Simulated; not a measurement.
# The substitutional impurity Tl_B in BP (F-43m) at charge +1

Wanted: the geometry of Tl_B at charge +1 in BP (F-43m), and the states that it brings. We take a cell of 54 host atoms with 1 B taken out and 1 Tl put in.

Method: plane-wave PAW DFT, r2SCAN; relaxation and single points of a defect supercell at fixed charge in a uniform background.

### 1. Starting point

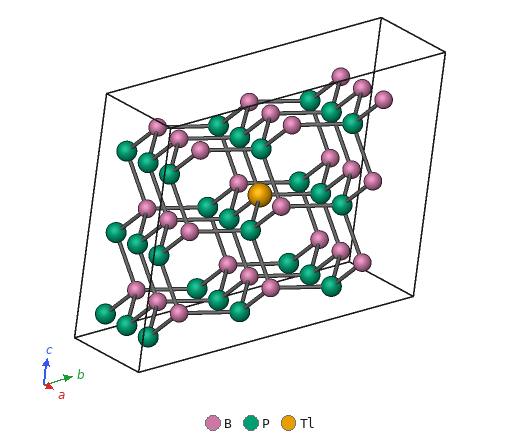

Start, viewed slightly off an axis; boron pink, phosphorus teal, thallium orange.

The cell holds 54 atoms: 26 B, 27 P and 1 Tl. Its edges and angles: a = 9.623 Å, b = 9.623 Å, c = 9.623 Å, α = 60.0°, β = 60.0°, γ = 60.0°. It derives from BP (space group F-43m). Nearest the centre at fractional (0.667, 0.333, 0.667): Tl47 at 0.00 Å, P22 at 1.96 Å, P40 at 1.96 Å, P24 at 1.96 Å, P28 at 1.96 Å, B41 at 3.21 Å, B35 at 3.21 Å, B29 at 3.21 Å. The cell carries charge +1.

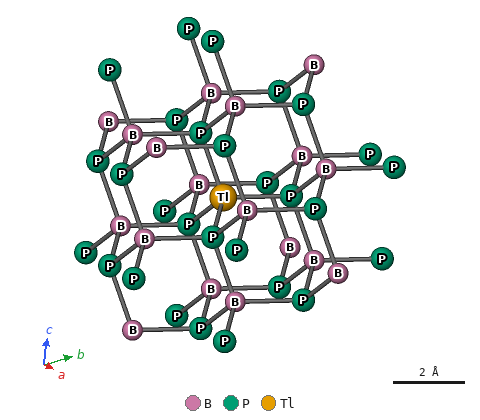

The atoms within 5 Å of the centre.

The host's dielectric constants go in as inputs: 9.31 for the electrons alone, 9.42 with the ions, computed on the host (DFPT, PBEsol, on the r2SCAN cell), and a cell off the functional's own equilibrium shifts the ionic part.

The cell's shortest repeat is 9.6 Å.

The total moment is held at 3 μB.

### 2. Geometry, r2SCAN

Each atom starts 0.05 Å or so off its site in a random direction: a symmetric start keeps its symmetry, and would miss off-centre moves and Jahn–Teller distortions. Forces are taken on a 2×2×2 shifted mesh. The cell holds 1 electron fewer than the neutral one, with a uniform background that keeps it neutral on the whole. The moment is locked at 3 μB to get this spin state; other moments, where tried, are runs of their own.

File qp1_M3.relax/input.yaml:

```yaml
crystal:
  lattice:
    - [0.0, 6.80455623, 6.80455623]
    - [6.80455623, 0.0, 6.80455623]
    - [6.80455623, 6.80455623, 0.0]
  atoms:
    - { symbol: B, position: [0.0, 0.0, 0.0] }
    - { symbol: P, position: [0.25, 0.25, 0.25] }
    - { symbol: B, position: [0.0, 0.0, 0.33333333] }
    - { symbol: P, position: [0.25, 0.25, 0.58333333] }
    - { symbol: B, position: [0.0, 0.0, 0.66666667] }
    - { symbol: P, position: [0.25, 0.25, 0.91666667] }
    - { symbol: B, position: [0.0, 0.33333333, 0.0] }
    - { symbol: P, position: [0.25, 0.58333333, 0.25] }
    - { symbol: B, position: [0.0, 0.33333333, 0.33333333] }
    - { symbol: P, position: [0.25, 0.58333333, 0.58333333] }
    - { symbol: B, position: [0.0, 0.33333333, 0.66666667] }
    - { symbol: P, position: [0.25, 0.58333333, 0.91666667] }
    - { symbol: B, position: [0.0, 0.66666667, 0.0] }
    - { symbol: P, position: [0.25, 0.91666667, 0.25] }
    - { symbol: B, position: [0.0, 0.66666667, 0.33333333] }
    - { symbol: P, position: [0.25, 0.91666667, 0.58333333] }
    - { symbol: B, position: [0.0, 0.66666667, 0.66666667] }
    - { symbol: P, position: [0.25, 0.91666667, 0.91666667] }
    - { symbol: B, position: [0.33333333, 0.0, 0.0] }
    - { symbol: P, position: [0.58333333, 0.25, 0.25] }
    - { symbol: B, position: [0.33333333, 0.0, 0.33333333] }
    - { symbol: P, position: [0.58333333, 0.25, 0.58333333] }
    - { symbol: B, position: [0.33333333, 0.0, 0.66666667] }
    - { symbol: P, position: [0.58333333, 0.25, 0.91666667] }
    - { symbol: B, position: [0.33333333, 0.33333333, 0.0] }
    - { symbol: P, position: [0.58333333, 0.58333333, 0.25] }
    - { symbol: B, position: [0.33333333, 0.33333333, 0.33333333] }
    - { symbol: P, position: [0.58333333, 0.58333333, 0.58333333] }
    - { symbol: B, position: [0.33333333, 0.33333333, 0.66666667] }
    - { symbol: P, position: [0.58333333, 0.58333333, 0.91666667] }
    - { symbol: B, position: [0.33333333, 0.66666667, 0.0] }
    - { symbol: P, position: [0.58333333, 0.91666667, 0.25] }
    - { symbol: B, position: [0.33333333, 0.66666667, 0.33333333] }
    - { symbol: P, position: [0.58333333, 0.91666667, 0.58333333] }
    - { symbol: B, position: [0.33333333, 0.66666667, 0.66666667] }
    - { symbol: P, position: [0.58333333, 0.91666667, 0.91666667] }
    - { symbol: B, position: [0.66666667, 0.0, 0.0] }
    - { symbol: P, position: [0.91666667, 0.25, 0.25] }
    - { symbol: B, position: [0.66666667, 0.0, 0.33333333] }
    - { symbol: P, position: [0.91666667, 0.25, 0.58333333] }
    - { symbol: B, position: [0.66666667, 0.0, 0.66666667] }
    - { symbol: P, position: [0.91666667, 0.25, 0.91666667] }
    - { symbol: B, position: [0.66666667, 0.33333333, 0.0] }
    - { symbol: P, position: [0.91666667, 0.58333333, 0.25] }
    - { symbol: B, position: [0.66666667, 0.33333333, 0.33333333] }
    - { symbol: P, position: [0.91666667, 0.58333333, 0.58333333] }
    - { symbol: Tl, position: [0.66666667, 0.33333333, 0.66666667] }
    - { symbol: P, position: [0.91666667, 0.58333333, 0.91666667] }
    - { symbol: B, position: [0.66666667, 0.66666667, 0.0] }
    - { symbol: P, position: [0.91666667, 0.91666667, 0.25] }
    - { symbol: B, position: [0.66666667, 0.66666667, 0.33333333] }
    - { symbol: P, position: [0.91666667, 0.91666667, 0.58333333] }
    - { symbol: B, position: [0.66666667, 0.66666667, 0.66666667] }
    - { symbol: P, position: [0.91666667, 0.91666667, 0.91666667] }
  host:
    repeats: [3, 3, 3]
    atoms:
      - { symbol: B, position: [0.0, 0.0, 0.0] }
      - { symbol: P, position: [0.75, 0.75, 0.75] }
total_charge: 1
basis:
  ecutwfc: 500
  xc_grid: 2
hamiltonian:
  xc: r2scan
  pseudopotentials: { kind: paw, paw: { folder: soft_1 } }
kpoints:
  mp_grid: { grid: [2, 2, 2], shift: [0.5, 0.5, 0.5] }
magnetization:
  spin_polarized: true
  initial_magnetization: 3
  spin_locking: { lock_magnetization: hard }
scf:
  occupations: { method: fixed }
  max_iter: 100
output:
  forces: true
  charged_corrections:
    epsilon: 9.31
    static_epsilon: 9.42
    defect_position: [0.666667, 0.333333, 0.666667]
relax:
  f_tol: 0.02
  max_steps: 80
  random_displacement: { amplitude: 0.05, seed: 8996 }
checkpoint:
  write: "../qp1_M3.relax.run"
  compress: false
  write_wavefunctions: true
  write_every: 100000
```

Launch:

```
dft run input.yaml --threads 4 --pin off --max-ram 7536MiB --backend cpu --events-out ev --progress --plain --runs-dir out
```

Numbers of over 12 decimals in the logs are rounded to 6 here.

The log of the run:

```text
[... repeated set-up lines and file paths are left out, and long positions are rounded to six places ...]
Warning: This run holds its total moment fixed (magnetization.spin_locking.lock_magnetization: hard) and mixes its density by anderson or broyden (scf.mixing.algorithm, typed or taken by auto). [...]
Engine: dft, aarch64-unknown-linux-gnu
Pseudopotentials: kind: paw
Pseudopotential: B, paw, valence charge 3, recommended cutoff 500 eV (meta_gga), soft_1/B.paw
Pseudopotential: P, paw, valence charge 5, recommended cutoff 500 eV (meta_gga), soft_1/P.paw
Pseudopotential: Tl, paw, valence charge 13, recommended cutoff 500 eV (meta_gga), soft_1/Tl.paw
Functional definition: r2SCAN
  parameter k0 = 0.174
  parameter k1 = 0.065
  parameter a1 = 4.9479
  exchange = r2scan_x(k0 = k0, k1 = k1, a1 = a1)
  correlation = r2scan_c
Crystal: 54 atoms, lattice volume = 630.129 Å³
Basis set: ecut = 500 eV, 16049 PW (Γ), exchange–correlation on 144×144×144 points (8 copies of the dense FFT grid, shifted against one another)
Bands: 168, of which v1, the nominal top of the filled ones, is band 113 counted from 1 (112 counted from 0)
Symmetry: 1 space group operations
k-points: 4 of 8 (time reversal used)
Non-local potential: B, projectors of the file, l = 0: 2, l = 1: 2, l = 2: 1
Non-local potential: P, projectors of the file, l = 0: 2, l = 1: 2, l = 2: 1
Non-local potential: Tl, projectors of the file, l = 0: 2, l = 1: 2, l = 2: 2, l = 3: 1
PAW form: soft (Blöchl's): semilocal exchange-correlation on the pseudo side does not see the compensation charge
PAW frozen core: B, regenerated for the run's functional (the file was generated under x = pbe(κ = 0.804, μ = 0.219515), c = pbe(β = 0.066725))
PAW frozen core: P, regenerated for the run's functional (the file was generated under x = pbe(κ = 0.804, μ = 0.219515), c = pbe(β = 0.066725))
PAW frozen core: Tl, regenerated for the run's functional (the file was generated under x = pbe(κ = 0.804, μ = 0.219515), c = pbe(β = 0.066725))
PAW one-centre angular grid: B, 302 points (default); XC on 223 of its mesh's 2233 points in the sphere
PAW one-centre angular grid: P, 302 points (default); XC on 160 Gauss nodes
PAW one-centre angular grid: Tl, 590 points (default); XC on 160 Gauss nodes
Initial density: superposition of atomic densities (chi_scale 0.1, normalization cell, long waves kept (reshape's long-wave potential 0.14 eV rms))
Starting moments: Σ|m| = 3 μB on 54 of 54 sites
Initial wavefunctions: pseudopotential atomic-orbital guess
Functional: x = r2scan, c = r2scan; τ floored in thin density (d = 2e-4 eV/Å³)
SCF iter   1: F=—  HF=-36052.468020 eV  |F-HF|=—  |Δ(HF+E_count)|=         —  Δρ=4.18e-2 (↑4.18e-2 ↓4.06e-2)  dr2=4.69e1  dr2_τ=1.36e0  dr2_m=6.20e-3  M=3.000 μB ∫|m|=3.000 μB  β_m=1.20  ethr=3.10e-3  ⟨swp⟩=7.2  Hψ=5318  notcnv=0  defer=398
preconditioner: auto → Resta (q_TF=auto, 2.298 Å⁻¹)  ε∞=4.3  [insulator: Δε(μ)=0.000 eV  Ē_g=12.201 eV  n_scr=136 (ndim 8)  ℏωp=22.2 eV  f_vac=0.000  ε∞_Penn≈4.3]
spin=Collinear: Resta preconditioning applied to the charge; magnetization (m = ρ↑ − ρ↓) channel mixes plain (no charge-response kernel on spin).
SCF iter   2: F=—  HF=-36046.374126 eV  |F-HF|=—  |Δ(HF+E_count)|=    6.09e0  Δρ=2.88e-2 (↑2.88e-2 ↓2.86e-2)  dr2=2.12e1  dr2_τ=4.56e-2  dr2_m=3.92e-4  M=3.000 μB ∫|m|=3.000 μB  β_m=1.20  ethr=3.10e-3  ⟨swp⟩=2.4  Hψ=2054  notcnv=0  defer=420  κ⁻¹=1.0e0(r=1)
SCF iter   3: F=—  HF=-36043.317377 eV  |F-HF|=—  |Δ(HF+E_count)|=    3.06e0  Δρ=1.03e-2 (↑9.98e-3 ↓1.03e-2)  dr2=2.35e0  dr2_τ=9.34e-3  dr2_m=7.27e-4  M=3.000 μB ∫|m|=3.001 μB  β_m=1.20  ethr=3.10e-3  ⟨swp⟩=3.1  Hψ=1881  notcnv=0  defer=421  κ⁻¹=6.1e-2(r=2)
SCF iter   4: F=—  HF=-36043.232701 eV  |F-HF|=—  |Δ(HF+E_count)|=   8.47e-2  Δρ=5.09e-3 (↑5.09e-3 ↓5.03e-3)  dr2=6.76e-1  dr2_τ=1.98e-3  dr2_m=1.97e-4  M=3.000 μB ∫|m|=3.000 μB  β_m=1.20  ethr=1.05e-3  ⟨swp⟩=3.0  Hψ=1703  notcnv=0  defer=423  κ⁻¹=8.0e-3(r=3)
SCF iter   5: F=—  HF=-36043.209885 eV  |F-HF|=—  |Δ(HF+E_count)|=   2.28e-2  Δρ=1.21e-3 (↑9.47e-4 ↓1.21e-3)  dr2=2.74e-2  dr2_τ=4.26e-4  dr2_m=6.51e-4  M=3.000 μB ∫|m|=3.000 μB  β_m=1.20  ethr=3.01e-4  ⟨swp⟩=4.0  Hψ=2038  notcnv=0  defer=427  κ⁻¹=1.2e-4(r=4)
SCF iter   6: F=—  HF=-36043.215181 eV  |F-HF|=—  |Δ(HF+E_count)|=   5.30e-3  Δρ=6.29e-4 (↑6.29e-4 ↓5.18e-4)  dr2=5.06e-3  dr2_τ=8.23e-5  dr2_m=1.38e-4  M=3.000 μB ∫|m|=3.000 μB  β_m=1.20  ethr=1.22e-5  ⟨swp⟩=3.4  Hψ=2294  notcnv=0  defer=426  κ⁻¹=7.7e-5(r=5)
SCF iter   7: F=—  HF=-36043.217404 eV  |F-HF|=—  |Δ(HF+E_count)|=   2.22e-3  Δρ=3.51e-4 (↑3.51e-4 ↓3.25e-4)  dr2=1.38e-3  dr2_τ=3.52e-5  dr2_m=4.07e-5  M=3.000 μB ∫|m|=3.000 μB  β_m=1.20  ethr=2.25e-6  ⟨swp⟩=2.9  Hψ=2343  notcnv=0  defer=428  κ⁻¹=2.2e-5(r=6)
SCF iter   8: F=—  HF=-36043.218263 eV  |F-HF|=—  |Δ(HF+E_count)|=   8.59e-4  Δρ=1.41e-4 (↑1.23e-4 ↓1.41e-4)  dr2=2.07e-4  dr2_τ=3.91e-6  dr2_m=6.22e-6  M=3.000 μB ∫|m|=3.000 μB  β_m=1.20  ethr=6.12e-7  ⟨swp⟩=2.2  Hψ=1817  notcnv=0  defer=428  κ⁻¹=6.3e-6(r=7)
SCF iter   9: F=—  HF=-36043.218440 eV  |F-HF|=—  |Δ(HF+E_count)|=   1.77e-4  Δρ=3.29e-5 (↑3.29e-5 ↓2.98e-5)  dr2=1.17e-5  dr2_τ=3.70e-7  dr2_m=1.68e-6  M=3.000 μB ∫|m|=3.000 μB  β_m=1.20  ethr=9.21e-8  ⟨swp⟩=2.6  Hψ=1911  notcnv=0  defer=428  κ⁻¹=1.4e-6(r=8)
SCF iter  10: F=—  HF=-36043.218447 eV  |F-HF|=—  |Δ(HF+E_count)|=   7.29e-6  Δρ=1.42e-5 (↑1.42e-5 ↓1.41e-5)  dr2=3.18e-6  dr2_τ=1.27e-7  dr2_m=1.09e-7  M=3.000 μB ∫|m|=3.000 μB  β_m=1.20  ethr=4.44e-9  ⟨swp⟩=5.0  Hψ=3994  notcnv=0  κ⁻¹=2.0e-7(r=8)
SCF iter  11: F=-36043.218445 eV  HF=-36043.218445 eV  |F-HF|=6.27e-7  |Δ(HF+E_count)|=   1.66e-6  Δρ=6.87e-6 (↑6.87e-6 ↓6.47e-6)  dr2=6.27e-7  dr2_τ=3.96e-8  dr2_m=1.32e-8  M=3.000 μB ∫|m|=3.000 μB  ethr=1.41e-9  ⟨swp⟩=4.0  Hψ=3364  notcnv=0
SCF 1 converged in 11 iterations: F = -36043.218445 eV  dr2 = 6.27e-7
  greatest PAW one-centre occupation: 0.955 electrons in one spin orbital (limit 2), on the Tl atom at site 46 (counted from 0), in its partial waves of l = 2
relax step   1: F+E_penalty+E_count = -36043.21844467 eV  Δ(F+E_penalty+E_count) = +0.000e0 eV  max|allowed force component| = 1.149e1 eV/Å  Δτ_max = 0.0000 Å  (11 SCF iters, dr2 threshold 1.00e-5 eV, accepted)
[... the SCF cycles and remarks between the steps are left out from here to the last step ...]
relax step   2: F+E_penalty+E_count = -36052.52058656 eV  Δ(F+E_penalty+E_count) = -9.302e0 eV  max|allowed force component| = 4.415e0 eV/Å  Δτ_max = 0.1995 Å  (7 SCF iters, dr2 threshold 1.00e-4 eV, accepted)
[...]
relax step   6: F+E_penalty+E_count = -36056.10427917 eV  Δ(F+E_penalty+E_count) = -6.714e-4 eV  max|allowed force component| = 2.949e-2 eV/Å  Δτ_max = 0.0047 Å  (8 SCF iters, accepted)
SCF iter   1: F=—  HF=-36056.104752 eV  |F-HF|=—  |Δ(HF+E_count)|=         —  Δρ=7.20e-5 (↑6.92e-5 ↓7.20e-5)  dr2=9.96e-5  dr2_τ=4.68e-5  dr2_m=4.48e-7  M=3.000 μB ∫|m|=3.006 μB  β_m=1.20  ethr=6.67e-7  ⟨swp⟩=4.8  Hψ=2693  notcnv=0  defer=428
SCF iter   2: F=—  HF=-36056.104679 eV  |F-HF|=—  |Δ(HF+E_count)|=   7.29e-5  Δρ=5.16e-5 (↑5.16e-5 ↓5.16e-5)  dr2=4.56e-5  dr2_τ=1.06e-7  dr2_m=1.39e-8  M=3.000 μB ∫|m|=3.006 μB  β_m=1.20  ethr=4.43e-8  ⟨swp⟩=2.0  Hψ=2233  notcnv=0  defer=428  κ⁻¹=1.0e0(r=1)
SCF iter   3: F=—  HF=-36056.104676 eV  |F-HF|=—  |Δ(HF+E_count)|=   2.97e-6  Δρ=3.07e-5 (↑3.07e-5 ↓3.07e-5)  dr2=1.53e-5  dr2_τ=4.43e-8  dr2_m=3.18e-9  M=3.000 μB ∫|m|=3.006 μB  β_m=1.20  ethr=2.03e-8  ⟨swp⟩=1.1  Hψ=947  notcnv=0  defer=428  κ⁻¹=1.1e-1(r=2)
SCF iter   4: F=—  HF=-36056.104676 eV  |F-HF|=—  |Δ(HF+E_count)|=   5.62e-8  Δρ=5.88e-6 (↑5.88e-6 ↓5.75e-6)  dr2=1.11e-6  dr2_τ=1.95e-9  dr2_m=2.24e-9  M=3.000 μB ∫|m|=3.006 μB  β_m=1.20  ethr=6.81e-9  ⟨swp⟩=2.2  Hψ=1729  notcnv=0  defer=428  κ⁻¹=1.7e-3(r=3)
SCF iter   5: F=—  HF=-36056.104676 eV  |F-HF|=—  |Δ(HF+E_count)|=   5.77e-8  Δρ=3.84e-6 (↑3.84e-6 ↓3.84e-6)  dr2=2.25e-7  dr2_τ=1.28e-9  dr2_m=1.28e-9  M=3.000 μB ∫|m|=3.006 μB  β_m=1.20  ethr=4.94e-10  ⟨swp⟩=2.5  Hψ=1742  notcnv=0  defer=428  κ⁻¹=1.2e-3(r=4)
SCF iter   6: F=-36056.104676 eV  HF=-36056.104676 eV  |F-HF|=3.35e-9  |Δ(HF+E_count)|=   7.47e-8  Δρ=1.28e-6 (↑1.27e-6 ↓1.28e-6)  dr2=3.54e-8  dr2_τ=1.19e-10  dr2_m=1.43e-10  M=3.000 μB ∫|m|=3.006 μB  ethr=4.44e-11  ⟨swp⟩=4.0  Hψ=3582  notcnv=0
SCF 7 converged in 6 iterations: F = -36056.104676 eV  dr2 = 3.54e-8
relax step   7: F+E_penalty+E_count = -36056.10467595 eV  Δ(F+E_penalty+E_count) = -3.968e-4 eV  max|allowed force component| = 4.713e-3 eV/Å  Δτ_max = 0.0026 Å  (6 SCF iters, accepted)
NSCF: frozen V_eff on 4 k-points
the band table was solved once a step of the walk had ended and its energy, with any forces and stress, was formed, with the checks that follow a solve (7979 applications of the Hamiltonian). They found nothing against the state; [...]
iter 1 solved again at ethr=1.58e-11 eV; its pass at ethr=3.10e-3 eV (dr2=3.55e-8 eV) is discarded
SCF iter   1: F=—  HF=-36056.104676 eV  |F-HF|=—  |Δ(HF+E_count)|=         —  Δρ=1.28e-6 (↑1.27e-6 ↓1.28e-6)  dr2=3.55e-8  dr2_τ=1.19e-10  dr2_m=1.44e-10  M=3.000 μB ∫|m|=3.006 μB  β_m=1.20  ethr=1.58e-11  ⟨swp⟩=1.0  Hψ=3760  notcnv=0
SCF iter   2: F=-36056.104676 eV  HF=-36056.104676 eV  |F-HF|=3.31e-9  |Δ(HF+E_count)|=   3.23e-9  Δρ=9.61e-7 (↑9.50e-7 ↓9.61e-7)  dr2=1.97e-8  dr2_τ=5.63e-11  dr2_m=1.02e-11  M=3.000 μB ∫|m|=3.006 μB  ethr=1.58e-11  ⟨swp⟩=3.0  Hψ=2295  notcnv=0
SCF 8 converged in 2 iterations: F = -36056.104676 eV  dr2 = 1.97e-8
NSCF: frozen V_eff on 4 k-points
the band table was solved once a step of the walk had ended and its energy, with any forces and stress, was formed, with the checks that follow a solve (4940 applications of the Hamiltonian). They found nothing against the state; [...]
SCF converged after 2 iterations
Stability not checked: this state was not tested for a lower state beside it, because the mixer in use, unlike msr1, does not test its closes by its own steps (another_mixer; see scf.mixing.algorithm and scf.lower_state_search)
Magnetization: 3.0000 μB (114.0000 up, 111.0000 down)
Absolute magnetization: 3.0075 μB (∫|ρ↑−ρ↓|, with the PAW one-centre terms)
Spin contamination: 0.0055 ħ² per cell (⟨S²⟩ above its minimum at these occupations)
Per-site moments (μB) at R_I (Å): [(0.00708525, 0.807875), (0.036888, 0.799765), (0.00709458, 0.807463), [... 51 left out ...]
Free energy (F): -36056.104676 eV
Harris-Foulkes:  -36056.104676 eV  (|F-HF|=3.31e-9)
Internal energy: -36056.104676 eV  (E = F + TS)
E sigma→0 (E₀):  -36056.104676 eV
Fermi energy:    10.409262 (↑ 11.136917, ↓ 9.415002) eV
--- Per-component energies (eV) ---
  E_band       = 572.900147
  E_kinetic    = 3489.280786
  E_local      = -2591.544068  (includes V_loc(G=0)·N_el)
  E_nonlocal   = 1358.236487
  E_hartree    = 866.702877
  E_xc         = -2881.419344
  E_vxc        = -3034.894461  (∫ρ·V_xc dr)
  E_paw        = -27566.455231  (= ΣΔE_a)
  E_vpaw       = -522.708457  (= ΣTr[D̂ρ^β])
  E_aug_tail   = -0.000009  (compensation charges beyond the density's cutoff)
  E_vtau       = 141.124019  (kinetic-family band-sum trace: ∫τ·v_τ [+ j·A + Jᵃ·Aᵃ] dr)
  E_ewald      = -8729.013489
  E_core_change = -1.892685  (= ΣΔE_core)
  E_smearing   = -0.000000  (= −TS)
  E_closure    = 0.000000  (closes the sum)
  E_deformation_potential = 16.757567  (in the stress; not in F)
  Σ components = -36056.104676   (vs F -36056.104676, Δ=0.00e0)
--- Forces (eV/Å), atoms counted from 1 ---
  atom   1  B     -0.00044279     0.00118979    -0.00120218
  atom   2  P      0.00148210     0.00179051    -0.00116116
  [... 19 atoms left out ...]
  atom  22  P     -0.00089423    -0.00050208    -0.00212278
  [... 1 atom left out ...]
  atom  24  P     -0.00259411    -0.00123486    -0.00348114
  atom  25  B     -0.00059201    -0.00112402     0.00127507
  [... 2 atoms left out ...]
  atom  28  P     -0.00220652    -0.00227600    -0.00324049
  atom  29  B     -0.00092684    -0.00003903     0.00110346
  [... 5 atoms left out ...]
  atom  35  B      0.00000490     0.00030729    -0.00030024
  [... 4 atoms left out ...]
  atom  40  P     -0.00470791     0.00079939    -0.00127389
  atom  41  B     -0.00062836    -0.00170840    -0.00072086
  [... 3 atoms left out ...]
  atom  45  B      0.00105677    -0.00068247     0.00015724
  [... 1 atom left out ...]
  atom  47  Tl     0.00454085     0.00183299     0.00316968
  [... 7 atoms left out ...]
  max |Σ_I F_I| component: 5.72e-4 eV/Å
--- Charged-cell corrections in eV (Makov–Payne, q = +1.000 e, ε = 9.420) ---
  F (periodic)     = -36056.104676  (uncorrected; the corrections below are reported, never added to it)
  E_corr1          = +0.257494  (monopole, q²α_M/2εL)
  F Makov-Payne    = -36055.847182  (F + E_corr1; no measured alignment; for a localised charge, not one spread in a band: unchecked)
  no potential alignment in this run, which stands beside a crystal: run the host's input off dft write-host-input, and read the two finished runs by dft place-levels (neither reads a slab, a wire or a sheet, whose cell leaves a vacuum)
--- Band table (eV; the first three rows and the last of 8) ---
  k-point 0 ↑: bands = ["-6.6801", "-5.6837", "-5.2126", "-5.2124", [... 160 left out ...] "16.2154", "16.2218", "16.2219", "17.0608"]
  k-point 1 ↑: bands = ["-6.3623", "-5.9852", "-5.6555", "-5.4127", [... 160 left out ...] "16.1241", "16.1971", "16.2120", "16.2718"]
  [... further k-points left out ...]
--- Relaxed structure (7 steps of the walk, 6 accepted, 0 SCFs on fresh bases) ---
  F+E_penalty+E_count = -36056.10467595 eV   max|allowed force component| = 4.713e-3 eV/Å
  atoms:
    - { symbol: B, position: [0.000117, -0.000581, 0.000417] }
    - { symbol: P, position: [0.249832, 0.249889, 0.250107] }
    [... 19 atoms left out ...]
    - { symbol: P, position: [0.565525, 0.232241, 0.565826] }
    [... 1 atom left out ...]
    - { symbol: P, position: [0.565430, 0.232142, 0.969404] }
    - { symbol: B, position: [0.326861, 0.334692, 0.003412] }
    [... 2 atoms left out ...]
    - { symbol: P, position: [0.565430, 0.635819, 0.565724] }
    - { symbol: B, position: [0.327067, 0.334627, 0.668216] }
    [... 5 atoms left out ...]
    - { symbol: B, position: [0.326859, 0.669817, 0.668278] }
    [... 4 atoms left out ...]
    - { symbol: P, position: [0.969074, 0.232160, 0.565730] }
    - { symbol: B, position: [0.667916, -0.006215, 0.668223] }
    [... 3 atoms left out ...]
    - { symbol: B, position: [0.667911, 0.334629, 0.327378] }
    [... 1 atom left out ...]
    - { symbol: Tl, position: [0.666716, 0.333429, 0.667031] }
    [... 7 atoms left out ...]
```

It took 14 min on 4 threads of Arm Neoverse N1, shared host; peak memory 3.7 GiB; 52 min of CPU time.

(Continued in part 2 of 2.)

[Logs are printed without paths, hosts, clocks, repeated set-up lines and the standing remarks that a program may print on its own settings, such as how far it seeks lower states.]

[Hosts, paths, dates, database ids (printed as entryN), source tags and the programs' standing remarks are cut or masked in the printed files.]

[A defect's name tells the site on which it was built; relaxed atoms can leave that site.]

[For some hosts the program warned that the k-mesh of the response run may be too coarse for force constants and the static dielectric constant; such warnings are not shown here.]
